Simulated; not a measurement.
**Vibrations at H_i in NaAsF6 (R-3)**

Which modes are local to H_i in NaAsF6 (R-3), and how do they shift with mass?

Program: an electronic-structure code. Level of theory: plane-wave PAW DFT, PBEsol; finite-displacement force constants among the atoms nearest to a defect, the others at rest. Results are calculated unless marked as measured.

### Step 1. Starting point

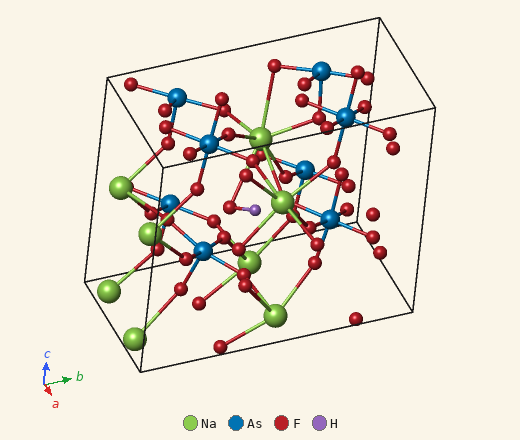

Start, viewed slightly off an axis; sodium green, arsenic blue, fluorine red, hydrogen purple. Bonds to atoms that aren't drawn are left out. Some periodic images of atoms are drawn too.

The cell holds 65 atoms: 8 Na, 8 As, 48 F and 1 H. Its edges and angles: a = 11.316 Å, b = 11.316 Å, c = 11.316 Å, α = 56.8°, β = 56.8°, γ = 56.8°. It derives from NaAsF6 (space group R-3). Nearest the centre at fractional (0.440, 0.226, 0.665): H65 at 0.79 Å, F12 at 0.88 Å, F14 at 1.61 Å, Na9 at 2.39 Å, F13 at 2.52 Å, As58 at 2.73 Å, F59 at 2.82 Å, F48 at 3.04 Å. The cell carries charge +1.

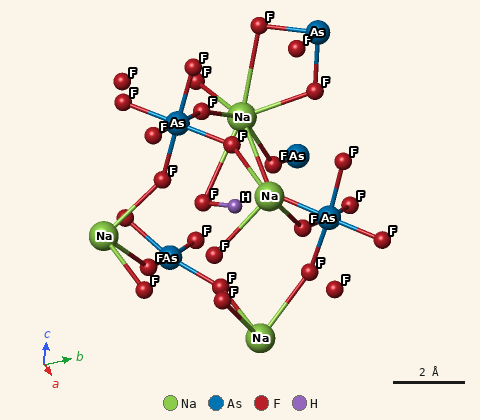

The atoms within 5 Å of the centre. Bonds to atoms that aren't drawn are left out.

The cell's shortest repeat is 10.8 Å.

### Step 2. Vibrational modes, charge +1

Forces under small displacements give the force constants. A mode that lives on the defect needs only the atoms around it, at up to six displacements each.

The 5 atoms nearest to the defect's starting centre are displaced in turn, the others stay at rest.

Input file phon.qp1/input.yaml:

```yaml
crystal:
  lattice:
    - [5.38044056, 3.10639881, 9.45774258]
    - [-5.38044056, 3.10639881, 9.45774258]
    - [0.0, -6.21279762, 9.45774258]
  atoms:
    - { symbol: Na, position: [0.2480176333, 0.2627994685, 0.2388895801] }
    - { symbol: As, position: [-0.00896270358, -0.01466508801, 0.01306345631] }
    - { symbol: F, position: [0.10952205706, 0.44183553391, 0.35271871161] }
    - { symbol: F, position: [0.45265660625, 0.34195818595, 0.09839403838] }
    - { symbol: F, position: [0.34700801758, 0.1313941104, 0.4435170571] }
    - { symbol: F, position: [0.38900466529, 0.05496014932, 0.16175477515] }
    - { symbol: F, position: [0.06225329151, 0.15728366516, 0.38954309399] }
    - { symbol: F, position: [0.16835779325, 0.41486737585, 0.03115045587] }
    - { symbol: Na, position: [0.1779321907, 0.27038583724, 0.81073572238] }
    - { symbol: As, position: [0.00668162186, 2.823695e-05, 0.4950192417] }
    - { symbol: F, position: [0.10553801852, 0.49973108705, 0.81231824726] }
    - { symbol: F, position: [0.44199817646, 0.31850182661, 0.61551921603] }
    - { symbol: F, position: [0.33434836175, 0.1087086305, 0.94917653424] }
    - { symbol: F, position: [0.42022903038, 0.12267203184, 0.62576172354] }
    - { symbol: F, position: [0.01488843381, 0.16117671731, 0.91081666285] }
    - { symbol: F, position: [0.14833596647, 0.38778559402, 0.57629570584] }
    - { symbol: Na, position: [0.24623461499, 0.74644105588, 0.24859498396] }
    - { symbol: As, position: [0.00209311796, 0.51463548494, -0.00831346683] }
    - { symbol: F, position: [0.1130119155, 0.94431129311, 0.33796712622] }
    - { symbol: F, position: [0.43781584812, 0.84386797299, 0.10797187615] }
    - { symbol: F, position: [0.34756651327, 0.58342475535, 0.44795461624] }
    - { symbol: F, position: [0.40326862076, 0.55182905802, 0.15293858539] }
    - { symbol: F, position: [0.05149954459, 0.65227611627, 0.41172557436] }
    - { symbol: F, position: [0.1571558527, 0.90362627281, 0.04811174523] }
    - { symbol: Na, position: [0.24551471994, 0.74770322939, 0.75411284433] }
    - { symbol: As, position: [-0.00376120545, 0.49558707092, 0.51142043849] }
    - { symbol: F, position: [0.09566892913, 0.9441816652, 0.84746718937] }
    - { symbol: F, position: [0.42504204469, 0.89228485195, 0.63598330424] }
    - { symbol: F, position: [0.34580500583, 0.6069805016, 0.94184296009] }
    - { symbol: F, position: [0.39950496333, 0.5353757414, 0.65705975288] }
    - { symbol: F, position: [0.02638667101, 0.68459815272, 0.91745535708] }
    - { symbol: F, position: [0.16423712697, 0.893368856, 0.55127509228] }
    - { symbol: Na, position: [0.78648027614, 0.24926285687, 0.22030465629] }
    - { symbol: As, position: [0.49323537299, 0.00067105506, 0.00388937039] }
    - { symbol: F, position: [0.60625314441, 0.42002511573, 0.34892748081] }
    - { symbol: F, position: [0.98238458221, 0.34074799173, 0.0609707601] }
    - { symbol: F, position: [0.85017683732, 0.10691401269, 0.43733934034] }
    - { symbol: F, position: [0.88769756352, 0.02954663084, 0.17737411587] }
    - { symbol: F, position: [0.58086639084, 0.16411465086, 0.35415851936] }
    - { symbol: F, position: [0.66709059253, 0.39462890865, 0.04356602582] }
    - { symbol: Na, position: [0.75213309857, 0.23752527615, 0.76318705136] }
    - { symbol: As, position: [0.51172127203, 0.01836465081, 0.48239856497] }
    - { symbol: F, position: [0.60810968205, 0.44868392447, 0.83404518872] }
    - { symbol: F, position: [0.94183501421, 0.33845324309, 0.61102217252] }
    - { symbol: F, position: [0.82546552061, 0.07001209677, 0.97613652299] }
    - { symbol: F, position: [0.90012596821, 0.05493615247, 0.65247343925] }
    - { symbol: F, position: [0.54852361864, 0.15796616705, 0.89848283067] }
    - { symbol: F, position: [0.65839458854, 0.37160613669, 0.55825064127] }
    - { symbol: Na, position: [0.76009684444, 0.73654485495, 0.24479467113] }
    - { symbol: As, position: [0.50622149122, 0.50060299115, -0.00670114452] }
    - { symbol: F, position: [0.59210612999, 0.93005397882, 0.35837580728] }
    - { symbol: F, position: [0.9639189337, 0.81241591975, 0.11735576671] }
    - { symbol: F, position: [0.84283658238, 0.60292518523, 0.44939920026] }
    - { symbol: F, position: [0.89804539547, 0.52585909026, 0.17190061566] }
    - { symbol: F, position: [0.56318693997, 0.63894274459, 0.39112190274] }
    - { symbol: F, position: [0.65160549839, 0.89258860915, 0.05811347059] }
    - { symbol: Na, position: [0.75370689824, 0.75178638239, 0.75163620472] }
    - { symbol: As, position: [0.50567444031, 0.48473552315, 0.49820519808] }
    - { symbol: F, position: [0.59698585468, 0.94861047041, 0.84426971994] }
    - { symbol: F, position: [0.95067365386, 0.84301404847, 0.60083191849] }
    - { symbol: F, position: [0.83507280647, 0.60984178436, 0.95487071798] }
    - { symbol: F, position: [0.8841335909, 0.54974578833, 0.67019760479] }
    - { symbol: F, position: [0.55885448879, 0.65955618933, 0.88829497894] }
    - { symbol: F, position: [0.66410974074, 0.91926760029, 0.5407206936] }
    - { symbol: H, position: [0.44921904495, 0.21218880738, 0.59861517587] }
  host:
    repeats: [2, 2, 2]
    atoms:
      - { symbol: Na, position: [0.5, 0.5, 0.5] }
      - { symbol: As, position: [0.0, 0.0, 0.0] }
      # ... 6 more atoms of the perfect host
total_charge: 1
basis:
  ecutwfc: 420
  xc_grid: 2
hamiltonian:
  xc: pbesol
kpoints:
  mp_grid: { grid: [1, 1, 1] }
scf:
  occupations: { method: fermi_dirac, width: 0.01 }
  max_iter: 80
output: {}
checkpoint:
  read: "../qp1.relax_smeared.run"
  write: "../phon.qp1.run"
  compress: false
  write_wavefunctions: false
  write_every: 100000
phonons:
  supercell: [1, 1, 1]
  displaced_sites: [8, 11, 12, 13, 64]
```

Run with:

```
> dft run input.yaml --threads 4 --pin off --max-ram 7536MiB --backend cpu --events-out ev --progress --plain --runs-dir out
```

Numbers of over 12 decimals in the logs are rounded to 6 here.

Log:

```text
[... repeated set-up lines and file paths are left out, and long positions are rounded to six places ...]
Engine: dft, aarch64-unknown-linux-gnu
Pseudopotentials: kind: paw
Pseudopotential: Na, paw, valence charge 9, recommended cutoff 420 eV (normal), Na.paw
Pseudopotential: As, paw, valence charge 15, recommended cutoff 420 eV (normal), As.paw
Pseudopotential: F, paw, valence charge 7, recommended cutoff 420 eV (normal), F.paw
Pseudopotential: H, paw, valence charge 1, recommended cutoff 420 eV (normal), H.paw
Functional definition: PBEsol
  exchange = pbesol_x
  correlation = pbesol_c
Crystal: 65 atoms, lattice volume = 948.449 Å³
Basis set: ecut = 420 eV, 18487 PW (Γ), exchange–correlation on 160×160×160 points (8 copies of the dense FFT grid, shifted against one another)
Bands: 329, of which v1, the nominal top of the filled ones, is band 264 counted from 1 (263 counted from 0)
Symmetry: 1 space group operations
k-points: 1
Non-local potential: Na, projectors of the file, l = 0: 3, l = 1: 2, l = 2: 1
Non-local potential: As, projectors of the file, l = 0: 2, l = 1: 2, l = 2: 3, l = 3: 1
Non-local potential: F, projectors of the file, l = 0: 2, l = 1: 2, l = 2: 1
Non-local potential: H, projectors of the file, l = 0: 2, l = 1: 1
PAW form: soft (Blöchl's): semilocal exchange-correlation on the pseudo side does not see the compensation charge
PAW frozen core: Na, regenerated for the run's functional, and the local potential with it (the file was generated under x = pbe(κ = 0.804, μ = 0.219515), c = pbe(β = 0.066725))
PAW frozen core: As, regenerated for the run's functional, and the local potential with it (the file was generated under x = pbe(κ = 0.804, μ = 0.219515), c = pbe(β = 0.066725))
PAW frozen core: F, regenerated for the run's functional, and the local potential with it (the file was generated under x = pbe(κ = 0.804, μ = 0.219515), c = pbe(β = 0.066725))
PAW one-centre angular grid: Na, 110 points (default); XC on 64 Gauss nodes
PAW one-centre angular grid: As, 590 points (default); XC on 64 Gauss nodes
PAW one-centre angular grid: F, 110 points (default); XC on 64 Gauss nodes
PAW one-centre angular grid: H, 110 points (default); XC on 64 Gauss nodes
Initial density: read from a saved state, or passed on in memory by an earlier SCF of this step, an earlier step, the calling program or the single point that the run made first
Stability of the state it starts from, as read at its close in the unpolarized treatment: not read negative (Ritz values of 1 − χ₀K, real part plus size of imaginary part, from 1.1 to 1.2, by its mixing steps under no symmetry)
Initial wavefunctions: those read from a saved state, or passed on in memory by an earlier step or the calling program
Functional: x = pbesol(κ = 0.804, μ = 0.123457), c = pbesol(β = 0.046)
iter 1 solved again at ethr=5.19e-12 eV; its pass at ethr=3.10e-3 eV (dr2=2.74e-8 eV) is discarded
SCF iter   1: F=—  HF=-88769.895101 eV  |F-HF|=—  |Δ(HF+E_count)|=         —  Δρ=1.89e-6  dr2=2.75e-8  ethr=5.19e-12  ⟨swp⟩=2.0  Hψ=913  notcnv=0
preconditioner: auto → Resta (q_TF=auto, 2.475 Å⁻¹)  ε∞=2.6  [insulator: Δε(μ)=4.878 eV  Ē_g=19.735 eV  σ=0.010 eV  W_gap=1.00  n_scr=258 (ndim 8)  ℏωp=25.1 eV  f_vac=0.326  D(μ)=0.00/eV (n_scr^D=0)  ε∞_Penn≈2.6]
SCF iter   2: F=—  HF=-88769.895101 eV  |F-HF|=—  |Δ(HF+E_count)|=   3.10e-9  Δρ=7.00e-7  dr2=6.67e-9  ethr=5.19e-12  ⟨swp⟩=2.0  Hψ=530  notcnv=0
SCF iter   3: F=—  HF=-88769.895101 eV  |F-HF|=—  |Δ(HF+E_count)|=  2.47e-10  Δρ=3.52e-7  dr2=2.72e-9  ethr=1.26e-12  ⟨swp⟩=2.0  Hψ=519  notcnv=0
SCF iter   4: F=—  HF=-88769.895101 eV  |F-HF|=—  |Δ(HF+E_count)|=  6.11e-10  Δρ=2.32e-7  dr2=4.25e-10  ethr=1.00e-12  ⟨swp⟩=2.0  Hψ=464  notcnv=0
SCF iter   5: F=-88769.895101 eV  HF=-88769.895101 eV  |F-HF|=0.00e0  |Δ(HF+E_count)|=  4.37e-11  Δρ=4.15e-8  dr2=1.60e-11  ethr=1.00e-12  ⟨swp⟩=3.0  Hψ=1170  notcnv=0
[...]
SCF 7 converged in 5 iterations: F = -88769.895091 eV  dr2 = 2.27e-12
[...]
SCF 8 converged in 9 iterations: F = -88769.895050 eV  dr2 = 5.19e-12
[...]
SCF 9 converged in 5 iterations: F = -88769.895049 eV  dr2 = 2.87e-12
[...]
SCF 10 converged in 8 iterations: F = -88769.895086 eV  dr2 = 4.06e-12
[...]
SCF 11 converged in 5 iterations: F = -88769.895088 eV  dr2 = 2.08e-12
[...]
SCF 12 converged in 9 iterations: F = -88769.895070 eV  dr2 = 2.67e-12
[...]
SCF 13 converged in 5 iterations: F = -88769.895070 eV  dr2 = 2.26e-12
[...]
SCF 14 converged in 10 iterations: F = -88769.895082 eV  dr2 = 6.51e-13
[...]
SCF 27 converged in 5 iterations: F = -88769.895091 eV  dr2 = 3.33e-12
[...]
SCF 28 converged in 9 iterations: F = -88769.895065 eV  dr2 = 1.19e-12
[...]
SCF 29 converged in 6 iterations: F = -88769.895088 eV  dr2 = 1.18e-12
[...]
SCF 30 converged in 9 iterations: F = -88769.895071 eV  dr2 = 6.15e-12
[...]
SCF 31 converged in 6 iterations: F = -88769.895072 eV  dr2 = 1.31e-12
SCF converged after 5 iterations
Free energy (F): -88769.895101 eV
Harris-Foulkes:  -88769.895101 eV  (|F-HF|=0.00e0)
Internal energy: -88769.895101 eV  (E = F + TS)
E sigma→0 (E₀):  -88769.895101 eV
Fermi energy:    1.578271 eV
--- Per-component energies (eV) ---
  E_band       = -7555.195197
  E_kinetic    = 11687.019659
  E_local      = -68054.208222  (includes V_loc(G=0)·N_el)
  E_nonlocal   = -806.789927
  E_hartree    = 28616.647222
  E_xc         = -4678.488019
  E_vxc        = -5859.728823  (∫ρ·V_xc dr)
  E_paw        = -25748.409927  (= ΣΔE_a)
  E_vpaw       = -1754.878964  (= ΣTr[D̂ρ^β])
  E_aug_tail   = 0.096910  (compensation charges beyond the density's cutoff)
  E_ewald      = -29795.969023
  E_core_change = 10.206226  (= ΣΔE_core)
  E_smearing   = -0.000000  (= −TS)
  E_closure    = 0.000000  (closes the sum)
  E_deformation_potential = 9.403807  (in the stress; not in F)
  Σ components = -88769.895101   (vs F -88769.895101, Δ=0.00e0)
--- Forces (eV/Å), atoms counted from 1 ---
  atom   1  Na     0.00018228     0.00002024     0.00044010
  atom   2  As    -0.00338335    -0.00011208     0.00127928
  [... 6 atoms left out ...]
  atom   9  Na     0.00037803    -0.00003016     0.00047263
  [... 2 atoms left out ...]
  atom  12  F      0.00251335    -0.00027127    -0.00248128
  atom  13  F      0.00024430    -0.00032173    -0.00003347
  atom  14  F      0.00082455     0.00473410     0.00169991
  [... 20 atoms left out ...]
  atom  35  F      0.00028544    -0.00050414    -0.00092654
  [... 11 atoms left out ...]
  atom  47  F     -0.00008025    -0.00096264    -0.00039943
  atom  48  F      0.00304410    -0.00125211    -0.00046121
  [... 9 atoms left out ...]
  atom  58  As    -0.00267868     0.00220959     0.00100530
  atom  59  F      0.00075310     0.00047571    -0.00036651
  [... 5 atoms left out ...]
  atom  65  H     -0.00113203    -0.00467224    -0.00038437
  max |Σ_I F_I| component: 1.45e-6 eV/Å
--- Band table (eV) ---
  k-point 0: bands = ["-47.7409", "-47.6227", "-47.5189", "-47.4984", [... 321 left out ...] "13.5822", "13.6064", "13.7113", "13.7270"]
--- Phonons: 30 displaced members + reference (amplitude 0.0025 Å, Σ member SCF iterations 213) ---
  symmetry images taken by strict's conditions (phonons.symmetry_images: auto; settled by no image being taken that strict refuses)
  force constants formed among 5 of 65 sites (Na 8, F 11, F 12, F 13, H 64); the other 60 at rest. The modes move the named sites alone.
  the frequencies, the zero-point energy and the sums are of the block with the acoustic sum rule laid on its rows. Row sums over every site: 2.2e-4 eV/Å² at the most
  transpose residual: 2.2e-4 eV/Å²
  largest component of a force at the reference: 4.7e-3 eV/Å on a named site, 3.4e-3 eV/Å on a site at rest
  frequencies among the named sites at Γ of the cell (cm⁻¹): 139.19 158.52 184.69 197.58 211.29 240.73 242.00 246.81 261.97 331.28 563.73 574.99 882.29 1189.03 1959.37
  unstable modes among the named sites: 0
  frequencies as built, with no sum rule (cm⁻¹): 139.19 158.53 184.69 197.57 211.29 240.73 242.00 246.81 261.96 331.28 563.73 574.99 882.31 1189.03 1959.37
  zero-point energy: 0.457716 eV/cell   skipped modes (ω ≤ 0): 0
  not written: the harmonic force-constant file, the file of eigenvectors (these modes' are written with the force constants), the density of states and the dispersion, which are of every site
```

The job ended after 2.9 min (4 threads of Arm Neoverse V2, shared host; peak memory 1.4 GiB).

Frequencies (cm⁻¹): 139, 159, 185, 198, 211, 241, 242, 247, 262, 331, 564, 575, 882, 1189, 1959.

The highest modes, neighbours within 0.3 cm⁻¹ together, with the atoms that hold the largest share of the mass-weighted motion:

| mode (cm⁻¹) | modes | mostly on | share |
| --- | --- | --- | --- |
| 1959 | 1 | H65 | 0.94 |
| 1189 | 1 | H65 | 0.97 |
| 882 | 1 | H65 | 0.97 |
| 575 | 1 | 3 F atoms | 0.98 |
| 564 | 1 | 3 F atoms | 0.99 |
| 331 | 1 | 2 F atoms | 0.99 |
| 262 | 1 | F14 | 0.78 |
| 247 | 1 | F13 | 0.90 |
| 242 | 1 | F13 | 0.91 |
| 241 | 1 | 3 F atoms | 0.99 |
| 211 | 1 | F12 | 0.95 |
| 198 | 1 | Na9 | 0.94 |

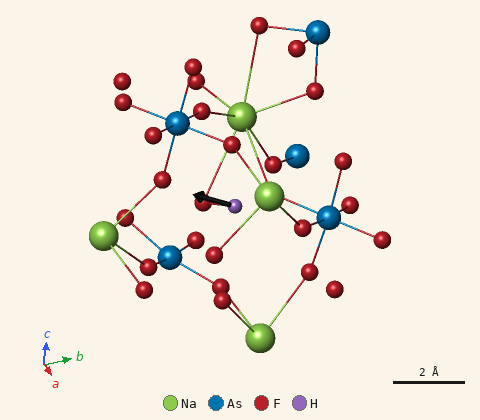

Displacements in the mode at 1959 cm⁻¹; arrows are exaggerated. Bonds to atoms that aren't drawn are left out.

The same force constants with one atom's mass changed (harmonic; one of equivalent atoms and modes; a selection: the three modes with most weight on each atom were tried, and rows pass where the shift fits the atom's share). 0.113 u is the muon, whose zero-point motion makes the harmonic value poor.

| atom | mass (u) | new mass (u) | mode (cm⁻¹) | with the new mass (cm⁻¹) | old over new |
| --- | --- | --- | --- | --- | --- |
| H65 | 1.008 | 0.113 | 1959 | 5697 | 0.344 |
| H65 | 1.008 | 0.113 | 1189 | 3499 | 0.340 |
| H65 | 1.008 | 0.113 | 882 | 2601 | 0.339 |
| H65 | 1.008 | 2.014 | 1959 | 1427 | 1.373 |
| H65 | 1.008 | 2.014 | 1189 | 855 | 1.391 |
| H65 | 1.008 | 2.014 | 882 | 633 | 1.394 |
| H65 | 1.008 | 3.016 | 1959 | 1202 | 1.630 |
| H65 | 1.008 | 3.016 | 1189 | 711 | 1.672 |
| H65 | 1.008 | 3.016 | 882 | 524 | 1.682 |

### Step 3. Results

```
atoms displaced      : 5
highest modes        : 1959, 1189, 882, 575 cm⁻¹
highest mode lies on : H65, share 0.94
```

What this shows: The highest mode among the displaced atoms lies at 1959 cm⁻¹, with a share of 0.94 on H65. More than 3 % above the host's highest zone-centre mode (717 cm⁻¹, from a linear-response run of the host's unit cell, which may be at another functional or a lower cutoff, so it is good to some per cent) lie 1959 cm⁻¹ (H65), 1189 cm⁻¹ (H65), 882 cm⁻¹ (H65). A mode above the host's spectrum can't spread into the crystal, and holding atoms can only lower the highest mode, so that one is local unless the host has higher modes off the zone centre. In the relaxed cell the nearest neighbours of H65 are F14 at 1.07 Å, F12 at 1.27 Å and F39 at 2.53 Å. Deuterium moves the 1959 cm⁻¹ mode to 1427 cm⁻¹, a ratio of 1.373 against √2 = 1.414 for a hydrogen on a fixed wall. These values are harmonic: anharmonicity lowers a free stretch of hydrogen by some per cent, and for hydrogen in a short hydrogen bond or a bridge it is much larger. Limits: harmonic modes at zero temperature, the far atoms held, one cell of 65 atoms sampled at the zone centre, and PBEsol's own bond lengths, which move frequencies by a few per cent.

[Logs are printed without paths, hosts, clocks, repeated set-up lines and the standing remarks that a program may print on its own settings, such as how far it seeks lower states.]

[Hosts, paths, dates, database ids (printed as entryN), source tags and the programs' standing remarks are cut or masked in the printed files.]

[For some hosts the program warned that the k-mesh of the response run may be too coarse for force constants and the static dielectric constant; such warnings are not shown here.]
